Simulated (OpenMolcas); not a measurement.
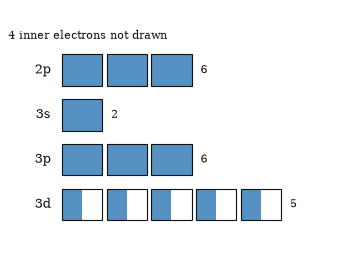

The outer shells of the leading configuration of the lowest level: a box for each of the 2l + 1 orbitals, shaded by the share of the shell that is filled, with the electron count at the right.

Run report: Co⁴⁺, multiconfigurational calculation (part 1 of 2)

System: Co⁴⁺, among 6 point charges of −2 e at 1.73 Å, trigonal prism (D3h), axial distortion 1.05, whose field is part of the energies.
Method: state-averaged CASSCF, active space 5 electrons in the shell 3d, basis ANO-RCC-VDZP, DKH2 scalar Hamiltonian, spin-orbit coupling by RASSI with atomic mean-field integrals (OpenMolcas).

## Summary

- outcome: converged
- energy of the lowest spin-free term: −1402.72325 hartree
- energy of the lowest spin-orbit level: −1402.72348 hartree
- largest spread among components of a term: 0.0 cm⁻¹
- hardware: 1 thread of Arm Neoverse V1, 24 GiB of memory available, shared host
- wall time: 27 s

## Notes

Without dynamic correlation the splittings between terms come out too large, often by 20 to 50 %. To bear in mind: point charges lack covalency, field too small at true ligand charges; small active space favours high spin, ground spin may be wrong.

## Input
```
&GATEWAY
Coord
1

Co 0.0 0.0 0.0
Basis=ANO-RCC-VDZP
Group=NoSym
NoMove
AngMom=0.0 0.0 0.0
AMFI
XField
6 Angstrom 0
1.354945 0.000000 1.075650 -2.000000
-0.677473 1.173417 1.075650 -2.000000
-0.677473 -1.173417 1.075650 -2.000000
1.354945 0.000000 -1.075650 -2.000000
-0.677473 1.173417 -1.075650 -2.000000
-0.677473 -1.173417 -1.075650 -2.000000
&SEWARD
&RASSCF
FileOrb=start.orb
Symmetry=1
Spin=6
nActEl=5 0 0
Inactive=9
Ras2=5
CIRoot=1 1 1
SDav=1
CIMx=300
Iter=120 100
PrWF=0.3
OrbListing=Nothing
MaxOrb=0
>>> COPY $Project.JobIph JOB001
&RASSCF
FileOrb=start.orb
Symmetry=1
Spin=4
nActEl=5 0 0
Inactive=9
Ras2=5
CIRoot=24 24 1
SDav=24
CIMx=300
Iter=120 100
PrWF=0.3
OrbListing=Nothing
MaxOrb=0
>>> COPY $Project.JobIph JOB002
&RASSCF
FileOrb=start.orb
Symmetry=1
Spin=2
nActEl=5 0 0
Inactive=9
Ras2=5
CIRoot=75 75 1
SDav=75
CIMx=300
Iter=120 100
PrWF=0.3
OrbListing=Nothing
MaxOrb=0
>>> COPY $Project.JobIph JOB003
&RASSI
NrOfJobIphs=3 1 24 75
1
1 2 3 4 5 6 7 8 9 10 11 12 13 14 15 16 17 18 19 20 21 22 23 24
1 2 3 4 5 6 7 8 9 10 11 12 13 14 15 16 17 18 19 20 21 22 23 24 25 26 27
28 29 30 31 32 33 34 35 36 37 38 39 40 41 42 43 44 45 46 47 48 49 50 51
52 53 54 55 56 57 58 59 60 61 62 63 64 65 66 67 68 69 70 71 72 73 74 75
IphNames
JOB001
JOB002
JOB003
EJob
SpinOrbit
DIPRint=1.0
SOCoupling=1000.0
Subsets=2
Property=9
'ANGMOM' 1 'ANGMOM' 2 'ANGMOM' 3 'MLTPL  1' 1 'MLTPL  1' 2 'MLTPL  1' 3
'AMFI' 1 'AMFI' 2 'AMFI' 3
SOProperty=3
'ANGMOM' 1 'ANGMOM' 2 'ANGMOM' 3
```

The file start.orb holds starting orbitals from an earlier step. A driver script formed the levels outside the program, from RASSI's spin-orbit matrix and the active-space energies, averaged over the components of each term or state.

Run as:
```bash
OMP_NUM_THREADS=1 MOLCAS_MEM=1689 MOLCAS_PROJECT=a pymolcas a.inp > a.log  # once for each step of the input, in one work folder
```

## Output (extracts)
```
--- SEWARD ---
Basis set label: CO.ANO-RCC...5S4P2D1F.

      Electronic valence basis set:
      ------------------
      Associated Effective Charge  27.000000 au
      Associated Actual Charge     27.000000 au
      Nuclear Model: Point charge

      Shell  nPrim  nBasis  Cartesian Spherical Contaminant
         s      21       5        X
         p      15       4        X
         d      10       2                 X
         f       6       1                 X
                  Relativistic Douglas-Kroll-Hess integrals:
                    - DKH order of Hamiltonian: 2
                    - DKH order of Properties : 0
                  Atomic mean-field integrals
--- RASSCF ---
Wave function specifications:
      -----------------------------

      Number of closed shell electrons          18
      Number of electrons in active shells       5
      Max number of holes in RAS1 space          0
      Max nr of electrons in RAS3 space          0
      Number of inactive orbitals                9
      Number of active orbitals                  5
      Number of secondary orbitals              20
      Spin quantum number                      2.5
      State symmetry                             1
Orbital specifications:
      -----------------------

      Symmetry species                           1
                                                 a
      Frozen orbitals                            0
      Inactive orbitals                          9
      Active orbitals                            5
      RAS1 orbitals                              0
      RAS2 orbitals                              5
      RAS3 orbitals                              0
      Secondary orbitals                        20
      Deleted orbitals                           0
      Number of basis functions                 34
      Number of CSFs                             1
      Number of root(s) required                 1
      Iter CI   SX   CI       RASSCF       Energy    max ROT     max BLB   max BLB  Level Ln srch  Step   QN
          iter iter root      energy       change     param      element    value   shift minimum  type update
 Nr of preliminary CI iterations:   1
      Total energies have been shifted. Add                -1000.00 au
        1   1    7    1  -401.97216147    0.00E+00  -2.20E-01*   9  22 1 -7.31E-01*  0.12   0.00    SX    NO
        2   1    8    1  -402.69671462   -7.25E-01* -2.43E-02    8  21 1  3.06E-01*  0.60   0.00    SX    NO
        3   1    7    1  -402.72178827   -2.51E-02*  1.17E-02   13  26 1  2.78E-02*  0.52   0.00    SX    NO
        4   1    6    1  -402.72315677   -1.37E-03* -1.38E-03    8  21 1  1.74E-02*  0.54   0.00    SX    NO
        5   1    7    1  -402.72324353   -8.68E-05* -6.06E-04   13  26 1  1.70E-03*  0.53   0.89    QN   YES
        6   1    5    1  -402.72324939   -5.86E-06* -9.36E-05    8  10 1 -2.42E-04*  0.54   1.14    QN   YES
        7   1    4    1  -402.72324954   -1.54E-07* -2.85E-05    8  10 1 -7.94E-05   0.54   1.09    QN   YES
        8   1    4    1  -402.72324955   -6.43E-09   1.20E-05    8  10 1 -2.41E-05   0.54   1.39    QN   YES
      Convergence after  8 iterations
        9   1    4    1  -402.72324955   -8.11E-10   1.20E-05    8  18 1  2.43E-06   0.54   1.39    QN   YES
      Natural orbitals and occupation numbers for root  1
      sym 1:   1.000000   1.000000   1.000000   1.000000   1.000000
::    RASSCF root number  1 Total energy:  -1402.72324955
--- RASSCF ---
Wave function specifications:
      -----------------------------

      Number of closed shell electrons          18
      Number of electrons in active shells       5
      Max number of holes in RAS1 space          0
      Max nr of electrons in RAS3 space          0
      Number of inactive orbitals                9
      Number of active orbitals                  5
      Number of secondary orbitals              20
      Spin quantum number                      1.5
      State symmetry                             1
Orbital specifications:
      -----------------------

      Symmetry species                           1
                                                 a
      Frozen orbitals                            0
      Inactive orbitals                          9
      Active orbitals                            5
      RAS1 orbitals                              0
      RAS2 orbitals                              5
      RAS3 orbitals                              0
      Secondary orbitals                        20
      Deleted orbitals                           0
      Number of basis functions                 34
      Number of CSFs                            24
      Number of root(s) required                24
      Iter CI   SX   CI       RASSCF       Energy    max ROT     max BLB   max BLB  Level Ln srch  Step   QN
          iter iter root      energy       change     param      element    value   shift minimum  type update
 Nr of preliminary CI iterations:   1
      Total energies have been shifted. Add                -1000.00 au
        1   1    7    0  -402.47802337    0.00E+00  -1.15E-02   12  25 1 -2.53E-02*  0.53   0.00    SX    NO
        2   1    7    0  -402.47936856   -1.35E-03*  1.33E-03    9  22 1 -1.68E-02*  0.51   0.00    SX    NO
        3   1    6    0  -402.47945033   -8.18E-05*  7.49E-04   12  25 1 -1.65E-03*  0.51   0.00    SX    NO
        4   1    6    0  -402.47945566   -5.33E-06*  8.43E-05    9  22 1 -1.06E-03*  0.51   0.00    SX    NO
        5   1    5    0  -402.47945602   -3.57E-07* -4.36E-05   12  25 1 -1.13E-04*  0.51   0.89    QN   YES
        6   1    4    0  -402.47945605   -2.61E-08*  1.05E-05   12  25 1 -1.34E-05   0.51   1.14    QN   YES
        7   1    3    0  -402.47945605   -5.75E-10   1.97E-06    7  10 1  1.51E-06   0.51   1.04    QN   YES
      Convergence after  7 iterations
        8   1    3    0  -402.47945605   -6.59E-12   1.97E-06    7  10 1  3.58E-07   0.51   1.04    QN   YES
      Natural orbitals and occupation numbers for root  1
      sym 1:   1.088336   0.911664   1.549066   0.456808   0.994126
      Natural orbitals and occupation numbers for root  2
      sym 1:   1.088337   0.456809   1.549065   0.911663   0.994126
      Natural orbitals and occupation numbers for root  3
      sym 1:   1.142207   0.857793   1.000000   0.857793   1.142207
::    RASSCF root number  1 Total energy:  -1402.53488107
::    RASSCF root number  2 Total energy:  -1402.53488106
::    RASSCF root number  3 Total energy:  -1402.53331554
::    RASSCF root number  4 Total energy:  -1402.53329887
::    RASSCF root number  5 Total energy:  -1402.53176261
::    RASSCF root number  6 Total energy:  -1402.53176261
::    RASSCF root number  7 Total energy:  -1402.53060345
::    RASSCF root number  8 Total energy:  -1402.53060345
::    RASSCF root number  9 Total energy:  -1402.53047473
::    RASSCF root number 10 Total energy:  -1402.50153545
::    RASSCF root number 11 Total energy:  -1402.50046708
::    RASSCF root number 12 Total energy:  -1402.50046705
::    RASSCF root number 13 Total energy:  -1402.48572070
::    RASSCF root number 14 Total energy:  -1402.48376541
::    RASSCF root number 15 Total energy:  -1402.48376541
::    RASSCF root number 16 Total energy:  -1402.48275733
::    RASSCF root number 17 Total energy:  -1402.48275730
::    RASSCF root number 18 Total energy:  -1402.40216106
::    RASSCF root number 19 Total energy:  -1402.40216106
::    RASSCF root number 20 Total energy:  -1402.39919672
::    RASSCF root number 21 Total energy:  -1402.39789054
::    RASSCF root number 22 Total energy:  -1402.39787327
::    RASSCF root number 23 Total energy:  -1402.39742169
::    RASSCF root number 24 Total energy:  -1402.39742168
--- RASSCF ---
Wave function specifications:
      -----------------------------

      Number of closed shell electrons          18
      Number of electrons in active shells       5
      Max number of holes in RAS1 space          0
      Max nr of electrons in RAS3 space          0
      Number of inactive orbitals                9
      Number of active orbitals                  5
      Number of secondary orbitals              20
      Spin quantum number                      0.5
      State symmetry                             1
Orbital specifications:
      -----------------------

      Symmetry species                           1
                                                 a
      Frozen orbitals                            0
      Inactive orbitals                          9
      Active orbitals                            5
      RAS1 orbitals                              0
      RAS2 orbitals                              5
      RAS3 orbitals                              0
      Secondary orbitals                        20
      Deleted orbitals                           0
      Number of basis functions                 34
      Number of CSFs                            75
      Number of root(s) required                75
      Iter CI   SX   CI       RASSCF       Energy    max ROT     max BLB   max BLB  Level Ln srch  Step   QN
          iter iter root      energy       change     param      element    value   shift minimum  type update
 Nr of preliminary CI iterations:   1
      Total energies have been shifted. Add                -1000.00 au
        1   1    7    0  -402.33404651    0.00E+00  -6.90E-03   11  24 1 -1.53E-02*  0.51   0.00    SX    NO
        2   1    7    0  -402.33453945   -4.93E-04*  8.24E-04    9  22 1 -1.04E-02*  0.50   0.00    SX    NO
        3   1    6    0  -402.33457056   -3.11E-05*  4.65E-04   10  23 1 -1.02E-03*  0.50   0.00    SX    NO
        4   1    6    0  -402.33457267   -2.11E-06* -7.46E-05    9  22 1 -6.83E-04*  0.50   0.00    SX    NO
        5   1    5    0  -402.33457282   -1.50E-07* -3.75E-05   12  25 1 -7.16E-05   0.50   0.88    QN   YES
        6   1    5    0  -402.33457283   -1.19E-08*  2.03E-05   12  25 1 -8.69E-06   0.50   1.16    QN   YES
        7   1    4    0  -402.33457283   -4.31E-10  -6.07E-06   12  16 1 -2.33E-06   0.50   1.11    QN   YES
      Convergence after  7 iterations
        8   1    4    0  -402.33457283   -2.18E-11  -6.07E-06   12  16 1 -5.99E-07   0.50   1.11    QN   YES
      Natural orbitals and occupation numbers for root  1
      sym 1:   0.986072   0.612193   1.438209   0.612339   1.351188
      Natural orbitals and occupation numbers for root  2
      sym 1:   1.351188   0.612339   1.438209   0.612193   0.986072
      Natural orbitals and occupation numbers for root  3
      sym 1:   1.111593   0.763992   1.248832   0.763990   1.111593
::    RASSCF root number  1 Total energy:  -1402.45423211
::    RASSCF root number  2 Total energy:  -1402.45423211
::    RASSCF root number  3 Total energy:  -1402.45286983
::    RASSCF root number  4 Total energy:  -1402.45281585
::    RASSCF root number  5 Total energy:  -1402.45132201
::    RASSCF root number  6 Total energy:  -1402.45132201
::    RASSCF root number  7 Total energy:  -1402.45106598
::    RASSCF root number  8 Total energy:  -1402.45106598
::    RASSCF root number  9 Total energy:  -1402.44965589
::    RASSCF root number 10 Total energy:  -1402.44959033
::    RASSCF root number 11 Total energy:  -1402.44959033
::    RASSCF root number 12 Total energy:  -1402.44874196
::    RASSCF root number 13 Total energy:  -1402.44874193
::    RASSCF root number 14 Total energy:  -1402.42042345
::    RASSCF root number 15 Total energy:  -1402.42042345
::    RASSCF root number 16 Total energy:  -1402.41868434
::    RASSCF root number 17 Total energy:  -1402.41868432
::    RASSCF root number 18 Total energy:  -1402.41112147
::    RASSCF root number 19 Total energy:  -1402.40990051
::    RASSCF root number 20 Total energy:  -1402.40982192
::    RASSCF root number 21 Total energy:  -1402.40647026
::    RASSCF root number 22 Total energy:  -1402.40404072
::    RASSCF root number 23 Total energy:  -1402.40404071
::    RASSCF root number 24 Total energy:  -1402.40041066
::    RASSCF root number 25 Total energy:  -1402.40041066
::    RASSCF root number 26 Total energy:  -1402.38936965
::    RASSCF root number 27 Total energy:  -1402.38932723
::    RASSCF root number 28 Total energy:  -1402.38926146
::    RASSCF root number 29 Total energy:  -1402.38926145
::    RASSCF root number 30 Total energy:  -1402.38774593
```

(Continued in part 2.)
